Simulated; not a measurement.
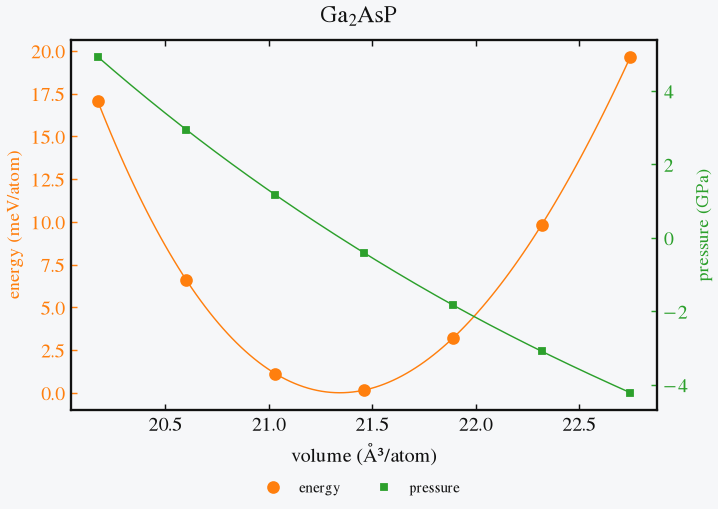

Plotted: energy and pressure against volume for Ga₂AsP, space group R3m (No. 160).

Cell as given: a = 6.807 Å, b = 6.807 Å, c = 6.807 Å, α = 33.56°, β = 33.56°, γ = 33.56°; 4 atoms.

Computed with an electronic-structure code: all-electron LAPW DFT, no spin polarisation; energies at scaled volumes of the given cell, shape and fractions fixed, counted from the fit's minimum, third-order Birch-Murnaghan fit. Level: PBEsol.

k mesh 8×8×8; occupations Fermi–Dirac; smearing width 0.05 eV; potentials all electron LAPW, scalar relativistic; program settings basis error eV/atom 0.001.

### Give the fitted equation-of-state parameters.

A third-order Birch–Murnaghan fit gives V0 = 21.34 Å³/atom, B0 = 76.7 GPa and B′ = 4.6.

### How does the pressure vary with volume?

It falls from 4.93 GPa at volume 20.17 Å³/atom to −4.22 GPa at 22.75 Å³/atom, and changes sign near 21.35 Å³/atom.

Keep in mind: shape and atomic fractions are frozen while scaling, which makes layered, chain and framework solids too stiff.

Cost: the PBEsol equation of state behind this (4 atoms in its input) took 9.5 min of wall time on 2 threads of Arm Neoverse V1. The host was shared, and the program was a development build.
